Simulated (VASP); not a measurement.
# Lattice of La3In across functionals and dispersion corrections

Which functional gives the lattice of La3In as experiment finds it, and is a dearer one worth its cost? The levels: PBEsol, LDA, PBE, r2SCAN and PBEsol + D3(BJ). LASPH is on for some levels and off for others; the table marks which. The start is a cell from a database of measured crystal structures.

Method: PBEsol; plane waves and PAW (La, In_d), in the first sound run; inputs show where later runs differ, in VASP 6.6.1.

**What experiment says.**

For La3In, cubic Cu3Au type (ground flux-grown single crystals), “Interstitial anionic electrons involved superconductivity and T-linear resistivity behavior in electride La3In” (2024, arxiv:2410.10443) gives, by powder X-ray diffraction: lattice constant a (cubic lattice parameter) 5.0785 ± 0.0003 Å [measurement temperature not stated; ground flux-grown crystals].

## Step 1: The starting structure

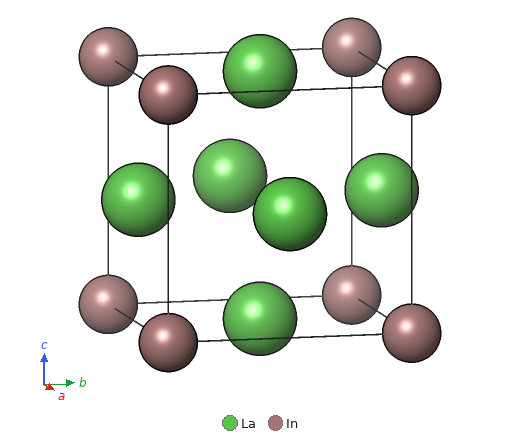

Start, viewed slightly off an axis; lanthanum green, indium brown. Some periodic images of atoms are drawn too.

## Step 2: Relaxation with PBEsol

The start need not lie at this functional's minimum. ISIF = 3 frees volume, shape and positions, and EDIFFG sets the threshold on forces and stress at which the search stops. PBEsol restores the gradient expansion of exchange and is tuned for the cells of solids.

INCAR reads:

```
SYSTEM = La3In
PREC = Accurate
ENCUT = 520
EDIFF = 1E-06
NELM = 100
ISMEAR = -1
SIGMA = 0.05
LREAL = .FALSE.
ALGO = Normal
GGA = PS
NBANDS = 29
LORBIT = 11
LWAVE = .FALSE.
LCHARG = .FALSE.
KPAR = 2
IBRION = 2
NSW = 60
ISIF = 3
EDIFFG = -0.01
```

POSCAR reads:

```
La3In
1.0
    5.0854000000      0.0000000000      0.0000000000
    0.0000000000      5.0854000000      0.0000000000
    0.0000000000      0.0000000000      5.0854000000
La In
3 1
Direct
    0.0000000000      0.5000000000      0.5000000000
    0.5000000000      0.0000000000      0.5000000000
    0.5000000000      0.5000000000      0.0000000000
    0.0000000000      0.0000000000      0.0000000000
```

KPOINTS reads:

```
Automatic mesh
0
Gamma
4 4 4
0 0 0
```

Potentials, in the order of the species: La and In_d (PBE family, release 64).

Started as:

```sh
mpirun -np 2 vasp_std
```

Log:

```text
[banner, memory and clock lines left out]
running    2 mpi-ranks, on    1 nodes
 distrk:  each k-point on    1 cores,    2 groups
 distr:  one band on    1 cores,    1 groups

 POSCAR found type information on POSCAR LaIn
 POSCAR found :  2 types and       4 ions
|                                                                             |
|               ----> ADVICE to this user running VASP <----                  |
|                                                                             |
|     You enforced a specific xc type in the INCAR file but a different       |
|     [... a line on the potential file left out ...]
|     I HOPE YOU KNOW WHAT YOU ARE DOING!                                     |
|                                                                             |

 LDA part: xc-table for (Slater+PW92), standard interpolation
 POSCAR, INCAR and KPOINTS ok, starting setup
 FFT: planning ... GRIDC
 FFT: planning ... GRID_SOFT
 FFT: planning ... GRID
 WAVECAR not read
 entering main loop
       N       E                     dE             d eps       ncg     rms          rms(c)
DAV:   1     0.582203733799E+03    0.58220E+03   -0.16591E+04   580   0.229E+03
DAV:   2     0.127664489863E+03   -0.45454E+03   -0.44301E+03   860   0.458E+02
DAV:   3     0.589607399314E+00   -0.12707E+03   -0.12454E+03   854   0.288E+02
DAV:   4    -0.177606499282E+02   -0.18350E+02   -0.17773E+02  1080   0.108E+02
DAV:   5    -0.200902740196E+02   -0.23296E+01   -0.22321E+01  1144   0.365E+01    0.586E+00
DAV:   6    -0.201932483241E+02   -0.10297E+00   -0.44531E+00   992   0.158E+01    0.250E+00
DAV:   7    -0.202231085018E+02   -0.29860E-01   -0.70685E-01  1152   0.695E+00    0.111E+00
DAV:   8    -0.202222335189E+02    0.87498E-03   -0.10168E-01  1152   0.254E+00    0.333E-01
DAV:   9    -0.202233521946E+02   -0.11187E-02   -0.19021E-02  1160   0.980E-01    0.104E-01
DAV:  10    -0.202239537341E+02   -0.60154E-03   -0.49099E-03  1128   0.487E-01    0.548E-02
DAV:  11    -0.202242125183E+02   -0.25878E-03   -0.19095E-03  1152   0.245E-01    0.222E-02
DAV:  12    -0.202242637805E+02   -0.51262E-04   -0.42531E-04   976   0.118E-01    0.232E-02
DAV:  13    -0.202243085018E+02   -0.44721E-04   -0.46337E-04   936   0.128E-01    0.110E-02
DAV:  14    -0.202243131889E+02   -0.46871E-05   -0.68694E-05   920   0.551E-02    0.394E-03
DAV:  15    -0.202243151975E+02   -0.20086E-05   -0.18803E-05   912   0.257E-02    0.162E-03
DAV:  16    -0.202243159191E+02   -0.72168E-06   -0.57017E-06   856   0.152E-02
   1 F= -.20224316E+02 E0= -.20189735E+02  d E =-.202243E+02
 curvature:   0.00 expect dE= 0.000E+00 dE for cont linesearch  0.000E+00
 trial: gam= 0.00000 g(F)=  0.000E+00 g(S)=  0.177E+00 ort = 0.000E+00 (trialstep = 0.100E+01)
 search vector abs. value=  0.177E+00
 bond charge predicted
       N       E                     dE             d eps       ncg     rms          rms(c)
DAV:   1    -0.224595154011E+02   -0.22352E+01   -0.65688E+01   640   0.776E+01    0.819E+00
DAV:   2    -0.207719484141E+02    0.16876E+01   -0.68289E+00   829   0.358E+01    0.360E+00
DAV:   3    -0.202857607544E+02    0.48619E+00   -0.23776E+00   749   0.140E+01    0.128E+00
DAV:   4    -0.202953501318E+02   -0.95894E-02   -0.23138E-01   991   0.425E+00    0.645E-01
DAV:   5    -0.202969370772E+02   -0.15869E-02   -0.28663E-02  1131   0.142E+00    0.337E-01
DAV:   6    -0.202987102520E+02   -0.17732E-02   -0.90768E-03  1043   0.582E-01    0.117E-01
DAV:   7    -0.202990141878E+02   -0.30394E-03   -0.14736E-03  1030   0.297E-01    0.999E-02
DAV:   8    -0.202994355060E+02   -0.42132E-03   -0.22693E-03  1067   0.304E-01    0.396E-02
DAV:   9    -0.202994475979E+02   -0.12092E-04   -0.34196E-04  1059   0.114E-01    0.205E-02
DAV:  10    -0.202994842696E+02   -0.36672E-04   -0.27951E-04  1008   0.100E-01    0.766E-03
DAV:  11    -0.202994898774E+02   -0.56077E-05   -0.67864E-05   998   0.472E-02    0.396E-03
DAV:  12    -0.202994910926E+02   -0.12152E-05   -0.67842E-06   792   0.225E-02    0.148E-03
DAV:  13    -0.202994911902E+02   -0.97567E-07   -0.53931E-07   456   0.105E-02
   2 F= -.20299491E+02 E0= -.20267797E+02  d E =-.751753E-01
 trial-energy change:   -0.075175  1 .order   -0.071091   -0.177287    0.035104
 step:   0.8495(harm=  0.8347)  dis= 0.00000  next Energy=   -20.302119 (dE=-0.778E-01)
 bond charge predicted
       N       E                     dE             d eps       ncg     rms          rms(c)
DAV:   1    -0.203511487216E+02   -0.51658E-01   -0.15452E+00   674   0.124E+01    0.120E+00
DAV:   2    -0.203126573974E+02    0.38491E-01   -0.15312E-01   879   0.577E+00    0.550E-01
DAV:   3    -0.203024027548E+02    0.10255E-01   -0.73877E-02   822   0.260E+00    0.208E-01
DAV:   4    -0.203022744940E+02    0.12826E-03   -0.59444E-03  1014   0.828E-01    0.101E-01
DAV:   5    -0.203021897373E+02    0.84757E-04   -0.69266E-04  1102   0.211E-01    0.550E-02
DAV:   6    -0.203021826833E+02    0.70540E-05   -0.11158E-04  1027   0.820E-02    0.276E-02
DAV:   7    -0.203021867545E+02   -0.40712E-05   -0.74272E-05  1072   0.492E-02    0.110E-02
DAV:   8    -0.203021890839E+02   -0.23294E-05   -0.13281E-05   926   0.275E-02    0.532E-03
DAV:   9    -0.203021900897E+02   -0.10058E-05   -0.10848E-05   830   0.222E-02    0.312E-03
DAV:  10    -0.203021897548E+02    0.33492E-06   -0.79760E-07   431   0.122E-02
   3 F= -.20302190E+02 E0= -.20270187E+02  d E =-.778738E-01
 curvature:  -0.41 expect dE=-0.121E-08 dE for cont linesearch -0.121E-08
 trial: gam=-0.00013 g(F)=  0.194E-65 g(S)=  0.292E-08 ort = 0.228E-04 (trialstep = 0.970E+00)
 search vector abs. value=  0.100E-09
 reached required accuracy - stopping structural energy minimisation
```

Elapsed: 1.8 min, on 2 MPI ranks of AMD EPYC 7R43, shared host; peak memory 0.46 GiB.

The logs omit lines about the potential files and the build; timing stands in the text.

From OUTCAR (step 2):

```text
ion  position               nearest neighbor table
   1  0.000  0.500  0.500-   2 3.60   3 3.60   4 3.60   3 3.60   4 3.60   2 3.60   4 3.60   4 3.60
                             2 3.60   3 3.60   3 3.60   2 3.60
   2  0.500  0.000  0.500-   1 3.60   3 3.60   4 3.60   3 3.60   4 3.60   1 3.60   3 3.60   3 3.60
                             1 3.60   4 3.60   4 3.60   1 3.60
   3  0.500  0.500  0.000-   1 3.60   2 3.60   4 3.60   1 3.60   2 3.60   2 3.60   4 3.60   2 3.60
                             1 3.60   4 3.60   1 3.60   4 3.60
   4  0.000  0.000  0.000-   1 3.60   2 3.60   3 3.60   1 3.60   2 3.60   1 3.60   3 3.60   1 3.60
                             2 3.60   3 3.60   2 3.60   3 3.60

  LATTYP: Found a simple cubic cell.
 ALAT       =     5.0854000000

 Subroutine GETGRP returns: Found 48 space group operations
 (whereof 48 operations were pure point group operations)

The static configuration has the point symmetry O_h .

 Found     10 irreducible k-points:

   k-points           NKPTS =     10   k-points in BZ     NKDIM =     10   number of bands    NBANDS=     29

   dimension x,y,z NGX =    40 NGY =   40 NGZ =   40
   dimension x,y,z NGXF=    80 NGYF=   80 NGZF=   80

   ENCUT  =  520.0 eV  38.22 Ry    6.18 a.u.   9.46  9.46  9.46*2*pi/ulx,y,z

   NELECT =      46.0000    total number of electrons

 k-points in reciprocal lattice and weights: Automatic mesh
   0.00000000  0.00000000  0.00000000       0.016
   0.25000000  0.00000000  0.00000000       0.094
   0.50000000  0.00000000  0.00000000       0.047
   0.25000000  0.25000000  0.00000000       0.188
   0.50000000  0.25000000  0.00000000       0.188
   0.50000000  0.50000000  0.00000000       0.047
   0.25000000  0.25000000  0.25000000       0.125
   0.50000000  0.25000000  0.25000000       0.188
   0.50000000  0.50000000  0.25000000       0.094
   0.50000000  0.50000000  0.50000000       0.016

 average (electrostatic) potential at core
       1 -95.2211       2 -95.2211       3 -95.2211       4 -91.6325

 E-fermi :   8.6328

 k-point     1 :       0.0000    0.0000    0.0000
  band No.  band energies     occupation
    ...
     20       7.6982      2.00000
     21       7.6982      2.00000
     22       7.6993      2.00000
     23       7.6993      2.00000
     24       7.6993      2.00000
     25       9.5570      0.00000
     26       9.5570      0.00000
     27       9.5570      0.00000
     28      10.2474      0.00000
     29      10.6890      0.00000

 k-point     2 :       0.2500    0.0000    0.0000
  band No.  band energies     occupation
    ...
     20       7.0750      2.00000
     21       7.8356      2.00000
     22       7.8762      2.00000
     23       7.8762      2.00000
     24       8.3144      1.99658
     25       9.4517      0.00000
     26       9.4649      0.00000
     27       9.4649      0.00000
     28      10.0259      0.00000
     29      10.4375      0.00000

 k-point     3 :       0.5000    0.0000    0.0000
  band No.  band energies     occupation
    ...
     19       6.0669      2.00000
     20       7.4025      2.00000
     21       7.8946      2.00000
     22       7.8946      2.00000
     23       8.0069      1.99999
     24       9.3195      0.00000
     25       9.7533      0.00000
     26       9.8720      0.00000
     27       9.9781      0.00000
     28       9.9781      0.00000
    ...

  Total       -0.0002842     -0.0002842     -0.0002842      0.0000000      0.0000000     -0.0000000
  in kB       -0.0037086     -0.0037086     -0.0037086      0.0000000      0.0000000     -0.0000000
  external PRESSURE =      -0.0037086 kB  Pullay stress =       0.0000000 kB

  energy-cutoff  :      520.00
  volume of cell :      122.77
      direct lattice vectors                 reciprocal lattice vectors
     4.970071275  0.000000000  0.000000000     0.201204358 -0.000000000  0.000000000
     0.000000000  4.970071275  0.000000000    -0.000000000  0.201204358  0.000000000
    -0.000000000 -0.000000000  4.970071275    -0.000000000 -0.000000000  0.201204358

 POSITION                                       TOTAL-FORCE (eV/Angst)
 -----------------------------------------------------------------------------------
     -0.00000      2.48504      2.48504        -0.000000     -0.000000      0.000000
      2.48504     -0.00000      2.48504        -0.000000     -0.000000      0.000000
      2.48504      2.48504      0.00000         0.000000      0.000000      0.000000
      0.00000      0.00000      0.00000         0.000000      0.000000      0.000000
 -----------------------------------------------------------------------------------
    total drift:                                0.000000     -0.000000     -0.000000

  FREE ENERGIE OF THE ION-ELECTRON SYSTEM (eV)
  ---------------------------------------------------
  free  energy   TOTEN  =       -20.3021897548 eV

  energy  without entropy=      -20.2381834238  energy(sigma->0) =      -20.27018659

 reached required accuracy - stopping structural energy minimisation

 total charge
# of ion       s       p       d       f       tot
--------------------------------------------------
    1        2.079   5.540   0.959   0.101   8.679
    2        2.079   5.540   0.959   0.101   8.679
    3        2.079   5.540   0.959   0.101   8.679
    4        0.900   0.752   9.820   0.000  11.472
--------------------------------------------------
tot          7.138  17.373  12.698   0.302  37.510

[... 3 further parts left out ...]
```

CONTCAR:

```
La3In
   1.00000000000000
     4.9700712750418772    0.0000000000000000    0.0000000000000000
     0.0000000000000000    4.9700712750418772    0.0000000000000000
    -0.0000000000000000   -0.0000000000000000    4.9700712750418772
  La              In
     3     1
Direct
     0.0000000000000000    0.5000000000000000    0.5000000000000000
     0.5000000000000000    0.0000000000000000    0.5000000000000000
     0.5000000000000000    0.5000000000000000    0.0000000000000000
     0.0000000000000000    0.0000000000000000    0.0000000000000000
```

The k-mesh is coarse for a metal. The PAW data sets were made with PBE, which is usual practice but a small mismatch for other functionals. The run keeps the 48 symmetry operations of its start, so it cannot find a distortion of lower symmetry.

The steps of the relaxation:

```tsv
step	energy less that of the first step (eV)	largest force (eV/Å)	pressure (GPa)	volume (Å³)
1	0.0000	0.0000	-2.70	131.52
2	-0.0752	0.0000	0.58	121.26
3	-0.0779	0.0000	0.00	122.77
```

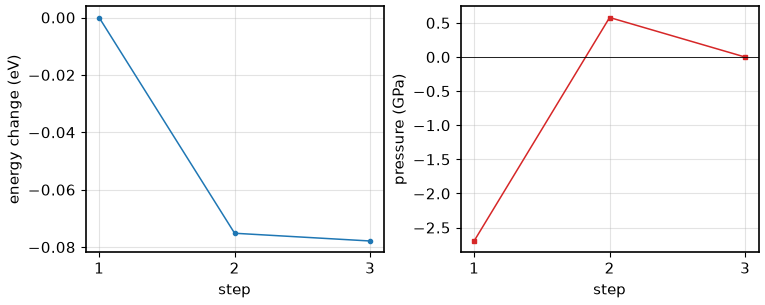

Energy and pressure along the relaxation.

```tsv
conventional cell, symmetrised	before	after	change
a (Å)	5.085	4.970	-2.3 %
b (Å)	5.085	4.970	-2.3 %
c (Å)	5.085	4.970	-2.3 %
volume (Å³/atom)	32.88	30.69	-6.7 %
```

The relaxed structure:

```xyz
4
Lattice="4.9701 0.0000 0.0000 0.0000 4.9701 0.0000 0.0000 0.0000 4.9701" Properties=species:S:1:pos:R:3 pbc="T T T"
La    0.0000    2.4850    2.4850
La    2.4850    0.0000    2.4850
La    2.4850    2.4850    0.0000
In    0.0000    0.0000    0.0000
```

Numbers from this step:

```
electrons                       : 46
bands                           : 29
irreducible k-points            : 10
symmetry operations             : 48
free energy (TOTEN)             : -20.30 eV
energy at zero smearing         : -20.27 eV
Fermi energy                    : 8.633 eV
pressure                        : -3.71e-4 GPa
metallic                        : yes
SCF cycles over all ionic steps : 39
```

It ends with forces that vanish by symmetry and a pressure of 0.00 GPa. The volume lies -6.7 % from that of the database's start, which holds the thermal and zero-point expansion of its experiment. The conventional cell has a = 4.970 Å.

[end of part 1 of 3]

[Lines on the potential files, build, host, timing and source positions are cut from VASP's logs without a mark.]

[Logs are printed without paths, hosts, clocks, repeated set-up lines and the standing remarks that a program may print on its own settings, such as how far it seeks lower states.]

[Hosts, paths, dates, database ids (printed as entryN), source tags and the programs' standing remarks are cut or masked in the printed files.]

[A measured line is paired with the nearest computed mode of its activity, which favours agreement.]

[In band tables of VASP the shares of atoms and orbitals are scaled to a sum of 1 inside the atoms' spheres.]
